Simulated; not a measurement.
**Geometry relaxation, with input and output: YbAuSi (part 1 of 2)**

System: YbAuSi (Imm2, 6 atoms in the cell).
Method: DFT, PBEsol, plane waves, PAW, no spin polarisation.

The structure derives from an entry of the Crystallography Open Database. Figures and captions count atoms from 1; the log counts them from 0 in places.

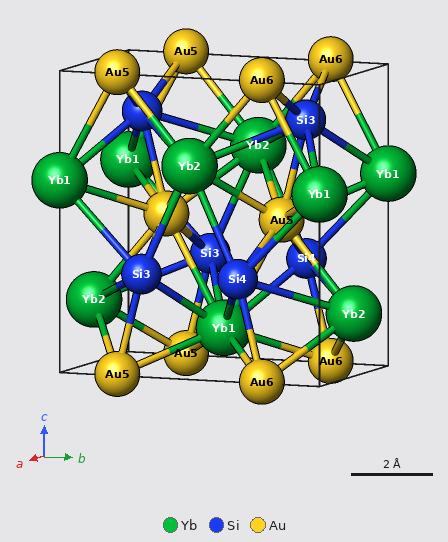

The input geometry (ball-and-stick view of the cell 2 times as large as that of the calculation, set on its symmetry axes, seen slightly off an axis; atoms are numbered from 1 in the order of the input). An atom can appear more than once, as a periodic image.

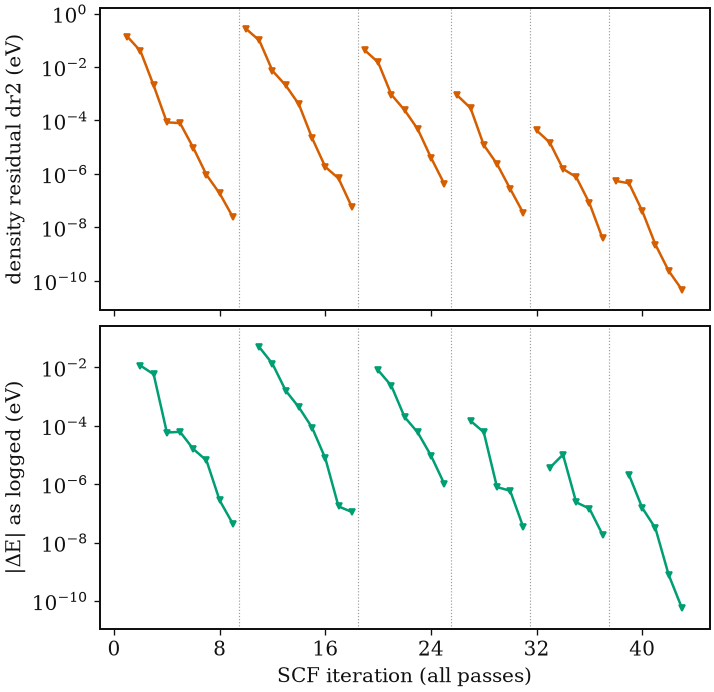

Convergence of the self-consistent field: density residual dr2 and size of the energy change against the SCF iteration. The dotted lines part the SCF passes of the relaxation: geometry steps, rejected trials and re-solves on a re-selected basis. The 6 passes take 6 to 9 iterations each, 43 in all.

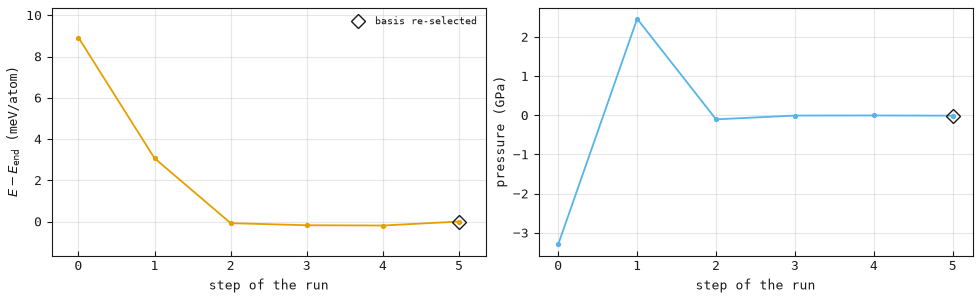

Progress of the relaxation, step by step (the first geometry is step 0 here and step 1 in the log).

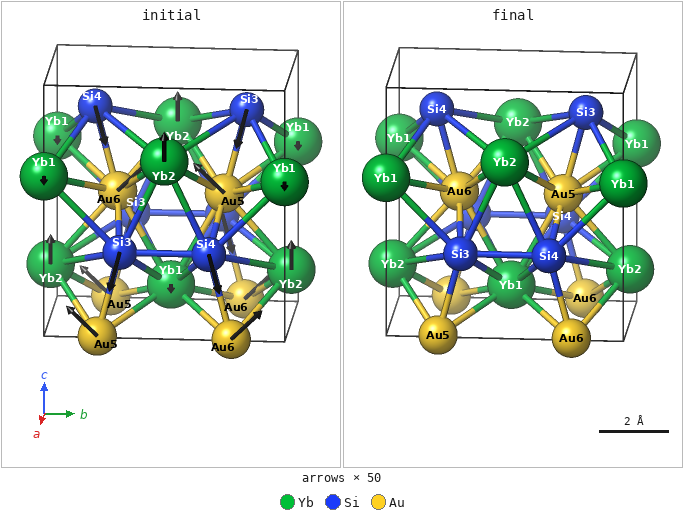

Before (left) and after (right) the relaxation, at one scale (ball-and-stick view of the cell 2 times as large as that of the calculation, set on its symmetry axes, seen at an oblique angle). The black arrows give the displacements (without the part carried along by the change of the cell), magnified 50 times. After 4 geometry steps the energy has fallen by 9.1 meV per atom. The largest force component goes from 0.18 to 0.0018 eV/Å. Pressure: −3.29 GPa at the start and −0.01 GPa at the end. The largest moves relative to the cell, 0.026 Å, are those of Au5 and Au6. Largest moves by element: Au 0.026 Å, Si 0.025 Å, Yb 0.018 Å. The drawn cell changes as follows: a 4.412 → 4.362 Å (−1.1 %), b 7.046 → 6.947 Å (−1.4 %), c 7.597 → 7.511 Å (−1.1 %); the volume changes by −3.6 %. Among the contacts that change: Si3–Au5 2.631 → 2.563 Å, Yb2–Si3 3.289 → 3.231 Å, Yb2–Au5 3.109 → 3.062 Å, Yb1–Si3 2.994 → 2.952 Å. The space group stays Imm2 (No. 44). A last SCF at the same geometry on a re-selected plane-wave basis shifts the energy by +0.2 meV per atom. (Atoms are counted from 1 in the order of the input.)

The input and output of the run follow.

### The input
```yaml
crystal:
  lattice:
    - [-2.20580419, 3.52316644, 3.79857843]
    - [2.20580419, -3.52316644, 3.79857843]
    - [2.20580419, 3.52316644, -3.79857843]
  atoms:
    - { symbol: Yb, position: [0.6371, 0.6371, 0.0] }
    - { symbol: Yb, position: [0.2077, 0.7077, 0.5] }
    - { symbol: Si, position: [0.656, 0.341, 0.315] }
    - { symbol: Si, position: [0.026, 0.341, 0.685] }
    - { symbol: Au, position: [0.2275, 0.0057, 0.2218] }
    - { symbol: Au, position: [0.7839, 0.0057, 0.7782] }
basis:
  ecutwfc: 420
kpoints:
  mp_grid: { grid: [8, 8, 8] }
hamiltonian:
  xc: pbesol
scf:
  occupations: { method: gaussian, width: 0.05 }
  lower_state_search: standard
output:
  forces: true
  eigenvalues: true
  stress: true
relax:
  adjacent_minimum: "off"
  f_tol: 0.005
  max_steps: 80
  cell: { stress_tol: 0.05 }
```

Run as:
```bash
dft run input.yaml --threads 8 --pin off --max-ram 14336MiB --backend cpu --events-out ev --progress --plain --runs-dir out
```

### What the program printed
```
Engine: dft, aarch64-unknown-linux-gnu
Pseudopotentials: kind: paw
Pseudopotential: Yb, paw, valence charge 24, recommended cutoff 420 eV (normal), Yb.paw
Pseudopotential: Si, paw, valence charge 4, recommended cutoff 420 eV (normal), Si.paw
Pseudopotential: Au, paw, valence charge 19, recommended cutoff 420 eV (normal), Au.paw
Functional definition: PBEsol
  exchange = pbesol_x
  correlation = pbesol_c
Crystal: 6 atoms, lattice volume = 118.081 Å³
Basis set: ecut = 420 eV, 2325 PW (Γ), exchange–correlation on 80×80×80 points (8 copies of the dense FFT grid, shifted against one another)
Bands: 57, of which v1, the nominal top of the filled ones, is band 47 counted from 1 (46 counted from 0)
Symmetry: 4 space group operations
Space group: Imm2 (ITA 44), of the structure as read, at distance tolerance 4.9e-5 Å
k-points: 95 of 512 (time reversal used)
Non-local potential: Yb, projectors of the file, l = 0: 3, l = 1: 2, l = 2: 2, l = 3: 3
Non-local potential: Si, projectors of the file, l = 0: 2, l = 1: 2, l = 2: 2
Non-local potential: Au, projectors of the file, l = 0: 3, l = 1: 2, l = 2: 2, l = 3: 1
PAW form: soft (Blöchl's): semilocal exchange-correlation on the pseudo side does not see the compensation charge
PAW frozen core: Yb, regenerated for the run's functional, and the local potential with it (the file was generated under x = pbe(κ = 0.804, μ = 0.2195149727645171), c = pbe(β = 0.06672455060314922))
PAW frozen core: Si, regenerated for the run's functional, and the local potential with it (the file was generated under x = pbe(κ = 0.804, μ = 0.2195149727645171), c = pbe(β = 0.06672455060314922))
PAW frozen core: Au, regenerated for the run's functional, and the local potential with it (the file was generated under x = pbe(κ = 0.804, μ = 0.2195149727645171), c = pbe(β = 0.06672455060314922))
PAW one-centre angular grid: Yb, 590 points (default); XC on 64 Gauss nodes
PAW one-centre angular grid: Si, 110 points (default); XC on 64 Gauss nodes
PAW one-centre angular grid: Au, 590 points (default); XC on 64 Gauss nodes
Initial density: superposition of atomic densities (neutral atoms: chi_scale 0, normalization atom), corrected by the library's trained network
Initial wavefunctions: pseudopotential atomic-orbital guess
Functional: x = pbesol(κ = 0.804, μ = 0.12345679012345678), c = pbesol(β = 0.046)
SCF iter   1: F=—  HF=-54614.964641 eV  |F-HF|=—  |Δ(HF+E_count)|=         —  Δρ=9.84e-3  dr2=1.38e-1  ethr=1.77e-3  ⟨swp⟩=6.6  Hψ=24322  notcnv=0  defer=86
preconditioner: auto → Kerker (q_TF=auto, 2.627 Å⁻¹)  [metal: Δε(μ)=0.005 eV  Ē_g=9.388 eV  σ=0.050 eV  W_gap=0.05  n_scr=36 (ndim 8)  ℏωp=29.4 eV  f_vac=0.000  D(μ)=3.08/eV (n_scr^D=16)]
SCF iter   2: F=—  HF=-54614.953166 eV  |F-HF|=—  |Δ(HF+E_count)|=   1.15e-2  Δρ=4.72e-3  dr2=3.97e-2  ethr=1.47e-4  ⟨swp⟩=2.6  Hψ=10494  notcnv=0  defer=248
SCF iter   3: F=—  HF=-54614.947375 eV  |F-HF|=—  |Δ(HF+E_count)|=   5.79e-3  Δρ=7.53e-4  dr2=2.04e-3  ethr=4.22e-5  ⟨swp⟩=2.0  Hψ=6473  notcnv=0  defer=248
SCF iter   4: F=—  HF=-54614.947434 eV  |F-HF|=—  |Δ(HF+E_count)|=   5.87e-5  Δρ=3.01e-4  dr2=8.55e-5  ethr=2.17e-6  ⟨swp⟩=2.0  Hψ=8202  notcnv=0  defer=248
SCF iter   5: F=—  HF=-54614.947372 eV  |F-HF|=—  |Δ(HF+E_count)|=   6.18e-5  Δρ=2.43e-4  dr2=7.97e-5  ethr=9.10e-8  ⟨swp⟩=2.3  Hψ=10103  notcnv=0  defer=248
SCF iter   6: F=—  HF=-54614.947356 eV  |F-HF|=—  |Δ(HF+E_count)|=   1.60e-5  Δρ=5.87e-5  dr2=9.57e-6  ethr=8.48e-8  ⟨swp⟩=2.0  Hψ=8613  notcnv=0  defer=250
SCF iter   7: F=—  HF=-54614.947350 eV  |F-HF|=—  |Δ(HF+E_count)|=   6.50e-6  Δρ=2.90e-5  dr2=9.26e-7  ethr=1.02e-8  ⟨swp⟩=2.0  Hψ=9067  notcnv=0  defer=250
SCF iter   8: F=—  HF=-54614.947349 eV  |F-HF|=—  |Δ(HF+E_count)|=   2.76e-7  Δρ=1.21e-5  dr2=1.87e-7  ethr=9.85e-10  ⟨swp⟩=2.0  Hψ=9324  notcnv=0  defer=250
SCF iter   9: F=-54614.947349 eV  HF=-54614.947349 eV  |F-HF|=1.50e-8  |Δ(HF+E_count)|=   4.36e-8  Δρ=3.63e-6  dr2=2.44e-8  ethr=1.06e-10  ⟨swp⟩=12.9  Hψ=31515  notcnv=0
SCF 1 converged in 9 iterations: F = -54614.947349 eV  dr2 = 2.44e-8
  greatest PAW one-centre occupation: 1.001 electrons in one spin orbital (limit 2), on the Au atom at site 5 (counted from 0), in its partial waves of l = 0
relax step   1: F+E_penalty+E_count = -54614.94734941 eV  Δ(F+E_penalty+E_count) = +0.000e0 eV  max|allowed force component| = 1.837e-1 eV/Å  Δτ_max = 0.0000 Å  P = -3.293 GPa  Ω = 118.081 Å³  (9 SCF iters, dr2 threshold 1.00e-7 eV, accepted)
Crystal: 6 atoms, lattice volume = 111.136 Å³
Basis set: ecut = 420 eV, 2177 PW (Γ), exchange–correlation on 80×80×80 points (8 copies of the dense FFT grid, shifted against one another)
Initial density: handed on by an earlier stage of this run
Initial wavefunctions: those handed on with the density
iter 1 solved again at ethr=2.81e-4 eV; its pass at ethr=3.10e-3 eV (dr2=2.64e-1 eV) is discarded
SCF iter   1: F=—  HF=-54615.047109 eV  |F-HF|=—  |Δ(HF+E_count)|=         —  Δρ=1.28e-2  dr2=2.67e-1  ethr=2.81e-4  ⟨swp⟩=2.9  Hψ=32575  notcnv=0
preconditioner: auto → Kerker (q_TF=auto, 2.653 Å⁻¹)  [metal: Δε(μ)=0.021 eV  Ē_g=9.502 eV  σ=0.050 eV  W_gap=0.23  n_scr=36 (ndim 8)  ℏωp=30.3 eV  f_vac=0.000  D(μ)=3.47/eV (n_scr^D=16)]
SCF iter   2: F=—  HF=-54614.997734 eV  |F-HF|=—  |Δ(HF+E_count)|=   4.94e-2  Δρ=6.89e-3  dr2=9.85e-2  ethr=2.81e-4  ⟨swp⟩=3.0  Hψ=6741  notcnv=0
SCF iter   3: F=—  HF=-54614.984580 eV  |F-HF|=—  |Δ(HF+E_count)|=   1.32e-2  Δρ=2.87e-3  dr2=7.20e-3  ethr=1.05e-4  ⟨swp⟩=3.9  Hψ=10391  notcnv=0
SCF iter   4: F=—  HF=-54614.982980 eV  |F-HF|=—  |Δ(HF+E_count)|=   1.60e-3  Δρ=9.59e-4  dr2=2.06e-3  ethr=7.66e-6  ⟨swp⟩=2.8  Hψ=10251  notcnv=0  defer=4
SCF iter   5: F=—  HF=-54614.982552 eV  |F-HF|=—  |Δ(HF+E_count)|=   4.28e-4  Δρ=4.03e-4  dr2=4.02e-4  ethr=2.20e-6  ⟨swp⟩=2.4  Hψ=8870  notcnv=0  defer=4
SCF iter   6: F=—  HF=-54614.982465 eV  |F-HF|=—  |Δ(HF+E_count)|=   8.63e-5  Δρ=1.17e-4  dr2=2.20e-5  ethr=4.28e-7  ⟨swp⟩=2.0  Hψ=7906  notcnv=0  defer=4
SCF iter   7: F=—  HF=-54614.982458 eV  |F-HF|=—  |Δ(HF+E_count)|=   7.69e-6  Δρ=3.41e-5  dr2=1.84e-6  ethr=2.34e-8  ⟨swp⟩=2.2  Hψ=9545  notcnv=0  defer=4
SCF iter   8: F=—  HF=-54614.982458 eV  |F-HF|=—  |Δ(HF+E_count)|=   1.73e-7  Δρ=2.36e-5  dr2=6.86e-7  ethr=6.38e-10  ⟨swp⟩=12.2  Hψ=37830  notcnv=0
SCF iter   9: F=-54614.982457 eV  HF=-54614.982457 eV  |F-HF|=5.36e-8  |Δ(HF+E_count)|=   1.12e-7  Δρ=5.27e-6  dr2=5.94e-8  ethr=6.38e-10  ⟨swp⟩=7.7  Hψ=27286  notcnv=0
SCF 2 converged in 9 iterations: F = -54614.982457 eV  dr2 = 5.94e-8
relax step   2: F+E_penalty+E_count = -54614.98245738 eV  Δ(F+E_penalty+E_count) = -3.511e-2 eV  max|allowed force component| = 4.400e-2 eV/Å  Δτ_max = 0.0252 Å  P = +2.464 GPa  Ω = 111.136 Å³  energy of the carried Pulay correction = +2.003e-3 eV  (9 SCF iters, dr2 threshold 6.00e-7 eV, accepted)
Crystal: 6 atoms, lattice volume = 113.945 Å³
Basis set: ecut = 420 eV, 2237 PW (Γ), exchange–correlation on 80×80×80 points (8 copies of the dense FFT grid, shifted against one another)
iter 1 solved again at ethr=4.25e-5 eV; its pass at ethr=3.10e-3 eV (dr2=4.00e-2 eV) is discarded
SCF iter   1: F=—  HF=-54615.011923 eV  |F-HF|=—  |Δ(HF+E_count)|=         —  Δρ=5.01e-3  dr2=4.18e-2  ethr=4.25e-5  ⟨swp⟩=2.9  Hψ=30556  notcnv=0
preconditioner: auto → Kerker (q_TF=auto, 2.642 Å⁻¹)  [metal: Δε(μ)=0.030 eV  Ē_g=9.531 eV  σ=0.050 eV  W_gap=0.31  n_scr=36 (ndim 8)  ℏωp=29.9 eV  f_vac=0.000  D(μ)=3.36/eV (n_scr^D=16)]
SCF iter   2: F=—  HF=-54615.003945 eV  |F-HF|=—  |Δ(HF+E_count)|=   7.98e-3  Δρ=2.63e-3  dr2=1.50e-2  ethr=4.25e-5  ⟨swp⟩=1.3  Hψ=5470  notcnv=0
SCF iter   3: F=—  HF=-54615.001594 eV  |F-HF|=—  |Δ(HF+E_count)|=   2.35e-3  Δρ=1.03e-3  dr2=9.27e-4  ethr=1.59e-5  ⟨swp⟩=2.0  Hψ=8103  notcnv=0
SCF iter   4: F=—  HF=-54615.001393 eV  |F-HF|=—  |Δ(HF+E_count)|=   2.00e-4  Δρ=2.95e-4  dr2=2.46e-4  ethr=9.87e-7  ⟨swp⟩=2.7  Hψ=9049  notcnv=0
SCF iter   5: F=—  HF=-54615.001335 eV  |F-HF|=—  |Δ(HF+E_count)|=   5.89e-5  Δρ=1.25e-4  dr2=4.74e-5  ethr=2.62e-7  ⟨swp⟩=2.3  Hψ=9250  notcnv=0
SCF iter   6: F=—  HF=-54615.001325 eV  |F-HF|=—  |Δ(HF+E_count)|=   9.57e-6  Δρ=4.69e-5  dr2=4.12e-6  ethr=5.04e-8  ⟨swp⟩=2.2  Hψ=8059  notcnv=0
SCF iter   7: F=-54615.001324 eV  HF=-54615.001324 eV  |F-HF|=3.69e-7  |Δ(HF+E_count)|=   1.05e-6  Δρ=1.73e-5  dr2=4.37e-7  ethr=6.38e-10  ⟨swp⟩=7.9  Hψ=37176  notcnv=0
SCF 3 converged in 7 iterations: F = -54615.001324 eV  dr2 = 4.37e-7
relax step   3: F+E_penalty+E_count = -54615.00132358 eV  Δ(F+E_penalty+E_count) = -1.887e-2 eV  max|allowed force component| = 5.409e-2 eV/Å  Δτ_max = 0.0084 Å  P = -0.103 GPa  Ω = 113.945 Å³  energy of the carried Pulay correction = +1.178e-3 eV  (7 SCF iters, dr2 threshold 6.00e-7 eV, accepted)
Crystal: 6 atoms, lattice volume = 113.809 Å³
Basis set: ecut = 420 eV, 2229 PW (Γ), exchange–correlation on 80×80×80 points (8 copies of the dense FFT grid, shifted against one another)
iter 1 solved again at ethr=9.34e-7 eV; its pass at ethr=3.10e-3 eV (dr2=8.78e-4 eV) is discarded
SCF iter   1: F=—  HF=-54615.002140 eV  |F-HF|=—  |Δ(HF+E_count)|=         —  Δρ=8.72e-4  dr2=8.61e-4  ethr=9.34e-7  ⟨swp⟩=2.1  Hψ=21136  notcnv=0
preconditioner: auto → Kerker (q_TF=auto, 2.643 Å⁻¹)  [metal: Δε(μ)=0.003 eV  Ē_g=9.496 eV  σ=0.050 eV  W_gap=0.03  n_scr=36 (ndim 8)  ℏωp=29.9 eV  f_vac=0.000  D(μ)=3.38/eV (n_scr^D=16)]
SCF iter   2: F=—  HF=-54615.001992 eV  |F-HF|=—  |Δ(HF+E_count)|=   1.47e-4  Δρ=4.85e-4  dr2=2.92e-4  ethr=9.16e-7  ⟨swp⟩=1.2  Hψ=5433  notcnv=0
SCF iter   3: F=—  HF=-54615.001932 eV  |F-HF|=—  |Δ(HF+E_count)|=   6.04e-5  Δρ=8.66e-5  dr2=1.21e-5  ethr=3.11e-7  ⟨swp⟩=2.0  Hψ=8187  notcnv=0
SCF iter   4: F=—  HF=-54615.001931 eV  |F-HF|=—  |Δ(HF+E_count)|=   7.94e-7  Δρ=3.29e-5  dr2=2.38e-6  ethr=1.29e-8  ⟨swp⟩=2.1  Hψ=9230  notcnv=0
SCF iter   5: F=—  HF=-54615.001931 eV  |F-HF|=—  |Δ(HF+E_count)|=   5.93e-7  Δρ=1.26e-5  dr2=2.79e-7  ethr=2.54e-9  ⟨swp⟩=2.0  Hψ=8238  notcnv=0
SCF iter   6: F=-54615.001931 eV  HF=-54615.001931 eV  |F-HF|=6.52e-8  |Δ(HF+E_count)|=   3.31e-8  Δρ=6.02e-6  dr2=3.41e-8  ethr=1.95e-10  ⟨swp⟩=8.9  Hψ=32556  notcnv=0
SCF 4 converged in 6 iterations: F = -54615.001931 eV  dr2 = 3.41e-8
relax step   4: F+E_penalty+E_count = -54615.00193054 eV  Δ(F+E_penalty+E_count) = -6.070e-4 eV  max|allowed force component| = 2.113e-2 eV/Å  Δτ_max = 0.0070 Å  P = -0.006 GPa  Ω = 113.809 Å³  energy of the carried Pulay correction = +1.218e-3 eV  (6 SCF iters, dr2 threshold 1.83e-7 eV, accepted)
```

Timing: the run behind this (6 atoms in its input) needed 63 s on 8 threads of Arm Neoverse V2, with a peak memory of 0.95 GiB. The host was shared, so the time is rough. The program was a development build.
